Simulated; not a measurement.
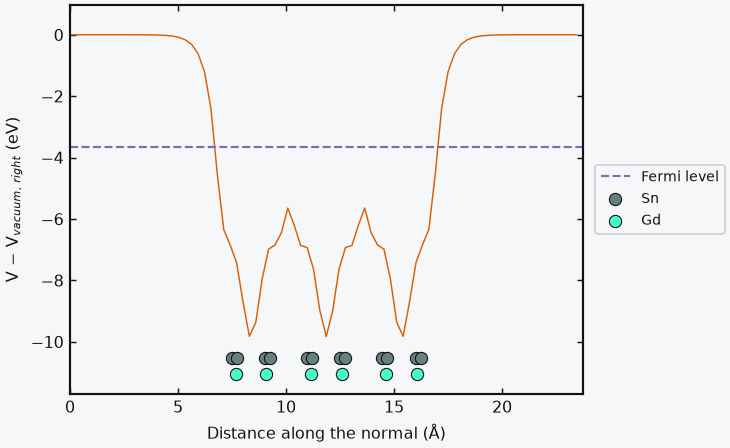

Plane-averaged electrostatic potential energy of an electron across the slab; circles at the bottom mark the heights of the atoms.

System: a (101) slab cut from GdSn₂ (P2_1/m), unrelaxed, ended by GdSn₂ planes, 18 atoms in the cell.

```cif
data_structure
_symmetry_space_group_name_H-M 'P 1'
_symmetry_Int_Tables_number 1
_cell_length_a 4.3812
_cell_length_b 10.6711
_cell_length_c 23.7309
_cell_angle_alpha 90.000
_cell_angle_beta 90.000
_cell_angle_gamma 90.000
_cell_volume 1109.47
loop_
_atom_site_label
_atom_site_type_symbol
_atom_site_fract_x
_atom_site_fract_y
_atom_site_fract_z
_atom_site_occupancy
Sn1 Sn 0.25000 0.33281 0.31604 1
Gd1 Gd 0.25000 0.64528 0.32360 1
Sn2 Sn 0.25000 0.97308 0.32586 1
Sn3 Sn 0.75000 0.82114 0.38095 1
Gd2 Gd 0.75000 0.14894 0.38321 1
Sn4 Sn 0.75000 0.46142 0.39077 1
Sn5 Sn 0.25000 0.59755 0.46264 1
Gd3 Gd 0.25000 0.91002 0.47019 1
Sn6 Sn 0.25000 0.23783 0.47245 1
Sn7 Sn 0.75000 0.08588 0.52755 1
Gd4 Gd 0.75000 0.41369 0.52981 1
Sn8 Sn 0.75000 0.72616 0.53736 1
Sn9 Sn 0.25000 0.86229 0.60923 1
Gd5 Gd 0.25000 0.17477 0.61679 1
Sn10 Sn 0.25000 0.50257 0.61905 1
Sn11 Sn 0.75000 0.35063 0.67414 1
Gd6 Gd 0.75000 0.67843 0.67640 1
Sn12 Sn 0.75000 0.99090 0.68396 1
```

Computed with an electronic-structure code: DFT PBE+U, scalar-relativistic, plane waves, PAW, Ueff = 6 eV on Gd f, spin-polarised, 6×3×1 k mesh, 420 eV cutoff, Gaussian smearing of 0.1 eV.

What is the work function?

Answer. The work function is 3.66 eV, the same on both faces. The two vacuum levels agree, so the slab has no net dipole along its normal.

How thick are slab and vacuum?

Answer. The outermost atoms are 8.7 Å apart, which leaves 15.0 Å of vacuum in a cell 23.7 Å high.

The run may have settled in a state above the lowest, so this need not be the ground state. The atoms aren't at rest in this cell (largest force 0.6 eV/Å), so the relaxed material can differ. Spin-orbit coupling is left out, which matters for Gd.

The PBE+U single point behind this (18 atoms in its input) took 6.4 min of wall time on 8 threads of Arm Neoverse N1, with a peak memory of 8.3 GiB. The command was `dft run input.yaml --threads 8 --pin off --max-ram 14336MiB --backend cpu --events-out ev --progress --plain --runs-dir out`. The host was shared, so the time is rough. The program was a development build.
